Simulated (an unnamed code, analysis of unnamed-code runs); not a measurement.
# Preparing BeH2 (Ibam) as a host crystal, part 2 of 3

Aim: the runs on the perfect crystal BeH2 (Ibam) that a defect calculation needs first.

unnamed code; plane-wave PAW DFT, PBEsol; single point of the host's primitive cell on a dense mesh (the session's first sound run).

So far: Set-up; Primitive cell on a dense mesh; Self-consistent run.

## Step 4: Defect free supercell relaxed from its symmetric sites

This cell, the one that will hold the defects, is built from the relaxed host. Its coarser k-points can move the atoms a little, so it is relaxed from the symmetric sites, as the reference for the test of stability.

This step: plane-wave PAW DFT, PBEsol; relaxation of the defect-free supercell from its symmetric sites (unnamed code).

pristine.symmetric/input.yaml

```yaml
crystal:
  lattice:
    - [7.9866523016, 8.7573595481, 0.0]
    - [-3.9933261508, 8.7573595481, 0.0]
    - [0.0, 0.0, 7.5377721599]
  atoms:
    - { symbol: Be, position: [0.1666666667, 0.3333333333, 0.75] }
    - { symbol: Be, position: [0.1666666667, 0.8333333333, 0.25] }
    - { symbol: Be, position: [0.5, 0.0, 0.75] }
    - { symbol: Be, position: [0.5, 0.5, 0.25] }
    - { symbol: Be, position: [0.8333333333, 0.1666666667, 0.25] }
    - { symbol: Be, position: [0.8333333333, 0.6666666667, 0.75] }
    - { symbol: Be, position: [0.1666666667, 0.3333333333, 0.25] }
    - { symbol: Be, position: [0.1666666667, 0.8333333333, 0.75] }
    - { symbol: Be, position: [0.5, 0.0, 0.25] }
    - { symbol: Be, position: [0.5, 0.5, 0.75] }
    - { symbol: Be, position: [0.8333333333, 0.1666666667, 0.75] }
    - { symbol: Be, position: [0.8333333333, 0.6666666667, 0.25] }
    - { symbol: Be, position: [0.2622729236, 0.4058205769, 0.5] }
    - { symbol: Be, position: [0.2622729236, 0.9058205769, 0.0] }
    - { symbol: Be, position: [0.595606257, 0.0724872435, 0.5] }
    - { symbol: Be, position: [0.595606257, 0.5724872435, 0.0] }
    - { symbol: Be, position: [0.9289395903, 0.2391539102, 0.0] }
    - { symbol: Be, position: [0.9289395903, 0.7391539102, 0.5] }
    - { symbol: Be, position: [0.1831227434, 0.4849707571, 0.0] }
    - { symbol: Be, position: [0.1831227434, 0.9849707571, 0.5] }
    - { symbol: Be, position: [0.5164560767, 0.1516374238, 0.0] }
    - { symbol: Be, position: [0.5164560767, 0.6516374238, 0.5] }
    - { symbol: Be, position: [0.84978941, 0.3183040905, 0.5] }
    - { symbol: Be, position: [0.84978941, 0.8183040905, 0.0] }
    - { symbol: Be, position: [0.15021059, 0.1816959095, 0.0] }
    - { symbol: Be, position: [0.15021059, 0.6816959095, 0.5] }
    - { symbol: Be, position: [0.4835439233, 0.3483625762, 0.5] }
    - { symbol: Be, position: [0.4835439233, 0.8483625762, 0.0] }
    - { symbol: Be, position: [0.8168772566, 0.0150292429, 0.5] }
    - { symbol: Be, position: [0.8168772566, 0.5150292429, 0.0] }
[... 72 atom lines left out ...]
    - { symbol: H, position: [0.1163047933, 0.4732458882, 0.8460046485] }
    - { symbol: H, position: [0.1163047933, 0.9732458882, 0.3460046485] }
    - { symbol: H, position: [0.4496381266, 0.1399125549, 0.8460046485] }
    - { symbol: H, position: [0.4496381266, 0.6399125549, 0.3460046485] }
    - { symbol: H, position: [0.7829714599, 0.3065792216, 0.3460046485] }
    - { symbol: H, position: [0.7829714599, 0.8065792216, 0.8460046485] }
basis:
  ecutwfc: 420
  xc_grid: 2
hamiltonian:
  xc: pbesol
kpoints:
  mp_grid: { grid: [1, 1, 1] }
scf:
  occupations: { method: fermi_dirac, width: 0.01 }
  max_iter: 80
output:
  forces: true
relax:
  f_tol: 0.01
  max_steps: 60
  escape_saddle: false
checkpoint:
  write: "../pristine.symmetric.run"
  compress: false
  write_wavefunctions: false
  write_every: 100000
```

On the command line:

```console
> dft run input.yaml --threads 4 --pin off --max-ram 7536MiB --backend cpu --events-out ev --progress --plain --runs-dir out
```

Numbers of over 12 decimals in the logs are rounded to 6 here.

Output:

```text
[... repeated set-up lines and file paths are left out, and long positions are rounded to six places ...]
[...]
Crystal: 108 atoms, lattice volume = 790.810 Å³
Basis set: ecut = 420 eV, 15479 PW (Γ), exchange–correlation on 160×144×108 points (8 copies of the dense FFT grid, shifted against one another)
Bands: 180, of which v1, the nominal top of the filled ones, is band 72 counted from 1 (71 counted from 0)
Symmetry: 24 space group operations
[...]
k-points: 1
[...]
SCF iter   1: F=—  HF=-4382.968742 eV  |F-HF|=—  |Δ(HF+E_count)|=         —  Δρ=9.08e-3  dr2=4.33e-1  ethr=1.77e-3  ⟨swp⟩=9.0  Hψ=1222  notcnv=0  defer=7
[...]
SCF iter   6: F=-4382.872584 eV  HF=-4382.872584 eV  |F-HF|=1.18e-8  |Δ(HF+E_count)|=   7.09e-7  Δρ=1.63e-6  dr2=3.51e-8  ethr=3.40e-10  ⟨swp⟩=1.0  Hψ=333  notcnv=0
SCF 1 converged in 6 iterations: F = -4382.872584 eV  dr2 = 3.51e-8
[...]
relax step   1: F+E_penalty+E_count = -4382.87258357 eV  Δ(F+E_penalty+E_count) = +0.000e0 eV  max|allowed force component| = 6.825e-2 eV/Å  Δτ_max = 0.0000 Å  (6 SCF iters, dr2 threshold 2.50e-6 eV, accepted)
[... the SCF cycles and remarks between the steps are left out from here to the last step ...]
relax step   2: F+E_penalty+E_count = -4382.88319622 eV  Δ(F+E_penalty+E_count) = -1.061e-2 eV  max|allowed force component| = 2.699e-2 eV/Å  Δτ_max = 0.0100 Å  (5 SCF iters, dr2 threshold 2.91e-7 eV, accepted)
SCF iter   1: F=—  HF=-4382.884712 eV  |F-HF|=—  |Δ(HF+E_count)|=         —  Δρ=4.95e-4  dr2=1.56e-3  ethr=9.21e-6  ⟨swp⟩=5.0  Hψ=303  notcnv=0  defer=103
[...]
SCF iter   5: F=-4382.884176 eV  HF=-4382.884176 eV  |F-HF|=2.33e-9  |Δ(HF+E_count)|=   3.81e-8  Δρ=6.89e-7  dr2=5.21e-9  ethr=6.42e-11  ⟨swp⟩=2.0  Hψ=333  notcnv=0
SCF 3 converged in 5 iterations: F = -4382.884176 eV  dr2 = 5.21e-9
relax step   3: F+E_penalty+E_count = -4382.88417576 eV  Δ(F+E_penalty+E_count) = -9.795e-4 eV  max|allowed force component| = 3.343e-3 eV/Å  Δτ_max = 0.0033 Å  (5 SCF iters, accepted)
SCF converged after 5 iterations
Free energy (F): -4382.884176 eV
[...]
Internal energy: -4382.884176 eV  (E = F + TS)
E sigma→0 (E₀):  -4382.884176 eV
Fermi energy:    1.478448 eV
[...]
--- Forces (eV/Å), atoms counted from 1 ---
  atom   1  Be     0.00000000     0.00000000     0.00081172
  atom   2  Be     0.00000000     0.00000000     0.00081172
  atom   3  Be    -0.00000000     0.00000000     0.00081172
  atom   4  Be    -0.00000000     0.00000000     0.00081172
  atom   5  Be     0.00000000     0.00000000     0.00081172
  atom   6  Be     0.00000000     0.00000000     0.00081172
  atom   7  Be    -0.00000000     0.00000000    -0.00081172
  atom   8  Be    -0.00000000     0.00000000    -0.00081172
  atom   9  Be    -0.00000000    -0.00000000    -0.00081172
  atom  10  Be    -0.00000000    -0.00000000    -0.00081172
  atom  11  Be     0.00000000     0.00000000    -0.00081172
  atom  12  Be     0.00000000     0.00000000    -0.00081172
  atom  13  Be    -0.00116514     0.00110612     0.00000000
  atom  14  Be    -0.00116514     0.00110612    -0.00000000
  atom  15  Be    -0.00116514     0.00110612    -0.00000000
  atom  16  Be    -0.00116514     0.00110612     0.00000000
  atom  17  Be    -0.00116514     0.00110612    -0.00000000
  atom  18  Be    -0.00116514     0.00110612     0.00000000
  atom  19  Be     0.00303158    -0.00168272    -0.00000000
  atom  20  Be     0.00303158    -0.00168272    -0.00000000
  atom  21  Be     0.00303158    -0.00168272     0.00000000
  atom  22  Be     0.00303158    -0.00168272     0.00000000
  atom  23  Be     0.00303158    -0.00168272     0.00000000
  atom  24  Be     0.00303158    -0.00168272    -0.00000000
  atom  25  Be    -0.00303158     0.00168272    -0.00000000
  atom  26  Be    -0.00303158     0.00168272    -0.00000000
  atom  27  Be    -0.00303158     0.00168272    -0.00000000
  atom  28  Be    -0.00303158     0.00168272    -0.00000000
  atom  29  Be    -0.00303158     0.00168272    -0.00000000
  atom  30  Be    -0.00303158     0.00168272     0.00000000
  atom  31  Be     0.00116514    -0.00110612     0.00000000
  atom  32  Be     0.00116514    -0.00110612     0.00000000
  atom  33  Be     0.00116514    -0.00110612    -0.00000000
  atom  34  Be     0.00116514    -0.00110612     0.00000000
  atom  35  Be     0.00116514    -0.00110612     0.00000000
  atom  36  Be     0.00116514    -0.00110612     0.00000000
  atom  37  H      0.00039120    -0.00124758    -0.00036385
  atom  38  H      0.00039120    -0.00124758    -0.00036385
  atom  39  H      0.00039120    -0.00124758    -0.00036385
  atom  40  H      0.00039120    -0.00124758    -0.00036385
[...]
atom  97  H     -0.00039120     0.00124758    -0.00036385
  atom  98  H     -0.00039120     0.00124758    -0.00036385
  atom  99  H     -0.00039120     0.00124758    -0.00036385
  atom 100  H     -0.00039120     0.00124758    -0.00036385
  atom 101  H     -0.00039120     0.00124758    -0.00036385
  atom 102  H     -0.00039120     0.00124758    -0.00036385
  atom 103  H     -0.00039120     0.00124758     0.00036385
  atom 104  H     -0.00039120     0.00124758     0.00036385
  atom 105  H     -0.00039120     0.00124758     0.00036385
  atom 106  H     -0.00039120     0.00124758     0.00036385
  atom 107  H     -0.00039120     0.00124758     0.00036385
  atom 108  H     -0.00039120     0.00124758     0.00036385
  max |Σ_I F_I| component: 8.35e-18 eV/Å
--- Relaxed structure (3 steps of the walk, 3 accepted, 0 SCFs on fresh bases) ---
  F+E_penalty+E_count = -4382.88417576 eV   max|allowed force component| = 3.343e-3 eV/Å
  atoms:
    - { symbol: Be, position: [0.166667, 0.333333, 0.750311] }
    - { symbol: Be, position: [0.166667, 0.833333, 0.250311] }
    - { symbol: Be, position: [0.5, 0.0, 0.750311] }
    - { symbol: Be, position: [0.5, 0.5, 0.250311] }
    - { symbol: Be, position: [0.833333, 0.166667, 0.250311] }
    - { symbol: Be, position: [0.833333, 0.666667, 0.750311] }
    - { symbol: Be, position: [0.166667, 0.333333, 0.249689] }
    - { symbol: Be, position: [0.166667, 0.833333, 0.749689] }
    - { symbol: Be, position: [0.5, 0.0, 0.249689] }
    - { symbol: Be, position: [0.5, 0.5, 0.749689] }
    - { symbol: Be, position: [0.833333, 0.166667, 0.749689] }
    - { symbol: Be, position: [0.833333, 0.666667, 0.249689] }
    - { symbol: Be, position: [0.262853, 0.404899, 0.5] }
    - { symbol: Be, position: [0.262853, 0.904899, 0] }
    - { symbol: Be, position: [0.596186, 0.071565, 0.5] }
    - { symbol: Be, position: [0.596186, 0.571565, 0] }
    - { symbol: Be, position: [0.929520, 0.238232, 0] }
    - { symbol: Be, position: [0.929520, 0.738232, 0.5] }
    - { symbol: Be, position: [0.182430, 0.485344, 0] }
    - { symbol: Be, position: [0.182430, 0.985344, 0.5] }
    - { symbol: Be, position: [0.515763, 0.152010, 0] }
    - { symbol: Be, position: [0.515763, 0.652010, 0.5] }
    - { symbol: Be, position: [0.849096, 0.318677, 0.5] }
    - { symbol: Be, position: [0.849096, 0.818677, 0] }
    - { symbol: Be, position: [0.150904, 0.181323, 0] }
    - { symbol: Be, position: [0.150904, 0.681323, 0.5] }
    - { symbol: Be, position: [0.484237, 0.347990, 0.5] }
    - { symbol: Be, position: [0.484237, 0.847990, 0] }
    - { symbol: Be, position: [0.817570, 0.014656, 0.5] }
    - { symbol: Be, position: [0.817570, 0.514656, 0] }
    - { symbol: Be, position: [0.070480, 0.261768, 0.5] }
    - { symbol: Be, position: [0.070480, 0.761768, 0] }
    - { symbol: Be, position: [0.403814, 0.428435, 0] }
    - { symbol: Be, position: [0.403814, 0.928435, 0.5] }
    - { symbol: Be, position: [0.737147, 0.095101, 0] }
    - { symbol: Be, position: [0.737147, 0.595101, 0.5] }
    - { symbol: H, position: [0.217802, 0.193446, 0.153110] }
    - { symbol: H, position: [0.217802, 0.693446, 0.653110] }
    - { symbol: H, position: [0.551135, 0.360113, 0.653110] }
    - { symbol: H, position: [0.551135, 0.860113, 0.153110] }
    - { symbol: H, position: [0.884469, 0.026780, 0.653110] }
    - { symbol: H, position: [0.884469, 0.526780, 0.153110] }
    - { symbol: H, position: [0.217802, 0.193446, 0.846890] }
    - { symbol: H, position: [0.217802, 0.693446, 0.346890] }
    - { symbol: H, position: [0.551135, 0.360113, 0.346890] }
    - { symbol: H, position: [0.551135, 0.860113, 0.846890] }
    - { symbol: H, position: [0.884469, 0.026780, 0.346890] }
    - { symbol: H, position: [0.884469, 0.526780, 0.846890] }
    - { symbol: H, position: [0.056557, 0.354981, 0.346737] }
    - { symbol: H, position: [0.056557, 0.854981, 0.846737] }
    - { symbol: H, position: [0.389891, 0.021648, 0.346737] }
    - { symbol: H, position: [0.389891, 0.521648, 0.846737] }
    - { symbol: H, position: [0.723224, 0.188314, 0.846737] }
    - { symbol: H, position: [0.723224, 0.688314, 0.346737] }
    - { symbol: H, position: [0.276776, 0.311686, 0.346737] }
    - { symbol: H, position: [0.276776, 0.811686, 0.846737] }
    - { symbol: H, position: [0.610109, 0.478352, 0.846737] }
    - { symbol: H, position: [0.610109, 0.978352, 0.346737] }
    - { symbol: H, position: [0.943443, 0.145019, 0.846737] }
    - { symbol: H, position: [0.943443, 0.645019, 0.346737] }
    - { symbol: H, position: [0.306357, 0.374066, 0] }
    - { symbol: H, position: [0.306357, 0.874066, 0.5] }
    - { symbol: H, position: [0.639691, 0.040733, 0] }
    - { symbol: H, position: [0.639691, 0.540733, 0.5] }
    - { symbol: H, position: [0.973024, 0.207399, 0.5] }
    - { symbol: H, position: [0.973024, 0.707399, 0] }
    - { symbol: H, position: [0.147053, 0.032981, 0] }
    - { symbol: H, position: [0.147053, 0.532981, 0.5] }
    - { symbol: H, position: [0.480386, 0.199648, 0.5] }
    - { symbol: H, position: [0.480386, 0.699648, 0] }
    - { symbol: H, position: [0.813720, 0.366315, 0] }
    - { symbol: H, position: [0.813720, 0.866315, 0.5] }
    - { symbol: H, position: [0.026976, 0.292601, 0] }
    - { symbol: H, position: [0.026976, 0.792601, 0.5] }
    - { symbol: H, position: [0.360309, 0.459267, 0.5] }
    - { symbol: H, position: [0.360309, 0.959267, 0] }
[...]
- { symbol: H, position: [0.115531, 0.473220, 0.153110] }
    - { symbol: H, position: [0.115531, 0.973220, 0.653110] }
    - { symbol: H, position: [0.448865, 0.139887, 0.153110] }
    - { symbol: H, position: [0.448865, 0.639887, 0.653110] }
    - { symbol: H, position: [0.782198, 0.306554, 0.653110] }
    - { symbol: H, position: [0.782198, 0.806554, 0.153110] }
    - { symbol: H, position: [0.115531, 0.473220, 0.846890] }
    - { symbol: H, position: [0.115531, 0.973220, 0.346890] }
    - { symbol: H, position: [0.448865, 0.139887, 0.846890] }
    - { symbol: H, position: [0.448865, 0.639887, 0.346890] }
    - { symbol: H, position: [0.782198, 0.306554, 0.346890] }
    - { symbol: H, position: [0.782198, 0.806554, 0.846890] }
```

Elapsed: 2.5 s, on 4 threads of AMD EPYC 9R45, shared host; peak memory 0.84 GiB.

The steps of the relaxation:

| step | energy less that of the first step (eV) | largest force component (eV/Å) |
| --- | --- | --- |
| 1 | 0.0000 | 0.0683 |
| 2 | -0.0106 | 0.0270 |
| 3 | -0.0116 | 0.0033 |

The run keeps the 24 symmetry operations that it works with, so distortions that break them were not tested.

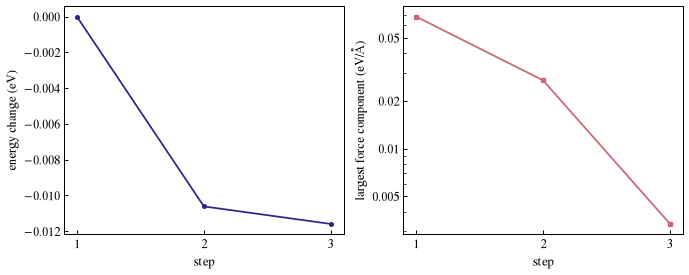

Energy and largest force along the relaxation.

The atoms that moved most (Å):

| atom | dx | dy | dz | length |
| --- | --- | --- | --- | --- |
| H60 | 0.005 | -0.010 | 0.006 | 0.012 |
| H96 | 0.005 | -0.010 | -0.006 | 0.012 |
| H50 | -0.005 | 0.010 | 0.006 | 0.012 |
| H49 | -0.005 | 0.010 | 0.006 | 0.012 |
| H85 | -0.005 | 0.010 | -0.006 | 0.012 |
| H86 | -0.005 | 0.010 | -0.006 | 0.012 |
| H59 | 0.005 | -0.010 | 0.006 | 0.012 |
| H95 | 0.005 | -0.010 | -0.006 | 0.012 |

First to last step the energy falls by 0.012 eV; the largest move, 0.012 Å, is that of H60 and 23 other atoms alike.

(Continued in part 3 of 3.)

[Logs are printed without paths, hosts, clocks, repeated set-up lines and the standing remarks that a program may print on its own settings, such as how far it seeks lower states.]

[Hosts, paths, dates, database ids (printed as entryN), source tags and the programs' standing remarks are cut or masked in the printed files.]

[Runs of the host that timed out are not shown.]

[For some hosts the program warned that the k-mesh of the response run may be too coarse for force constants and the static dielectric constant; such warnings are not always shown.]
